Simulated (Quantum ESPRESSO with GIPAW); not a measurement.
# SiO₂: ²⁹Si shift tensor and powder pattern

SiO₂ (space group R32, No. 155). The magnetic shielding tensors come from a GIPAW calculation (PBEsol, Quantum ESPRESSO), after the atoms had been relaxed in the given cell. The plot shows what the Si site would give in a powder that doesn't spin, from the shielding tensor alone; couplings to other nuclei are left out, and 0.49 ppm of broadening is added. No reference line is used, so all values count from the isotropic shift.

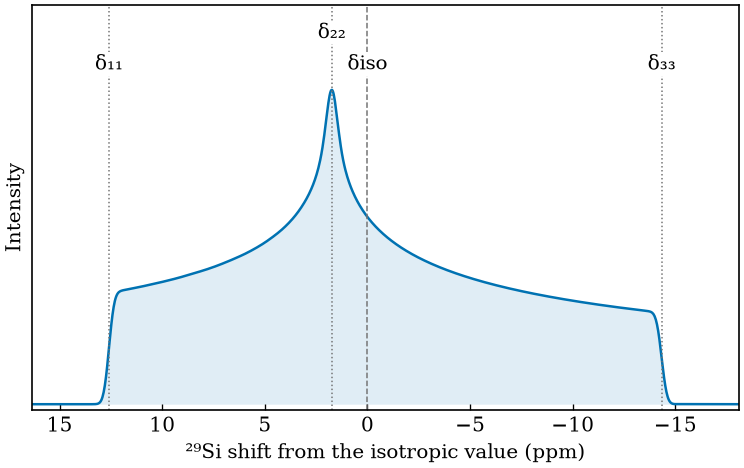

## Read from the plot

1. At which shifts do the tensor's principal values lie?
2. Where would the line stand under fast magic-angle spinning?
3. How large is the span?

## Answers

1. 12.6, 1.7 and −14.3 ppm: the two ends and the peak between them.
2. At zero, their mean.
3. 26.9 ppm.

Each Si atom has four O at 1.61 to 1.63 Å, all of them bridging. SiO₂ normally takes another structure (P3₁21).

Wall times in the study that this comes from, which may hold more runs than are used here (PBEsol, SiO2, 9 atoms, k-mesh 3×3×3, cutoff 55 Ry), all on 4 MPI ranks of Arm Neoverse V2, shared host:

| program | run | wall time |
| --- | --- | --- |
| Quantum ESPRESSO's pw.x | SCF | 33 s |
| Quantum ESPRESSO's gipaw.x | NMR shieldings | 2 min |

Each time is that of one step. Some steps read the files of earlier runs, which need not all be listed here.

[This study's Quantum ESPRESSO runs used a patched development version (8.0dev).]
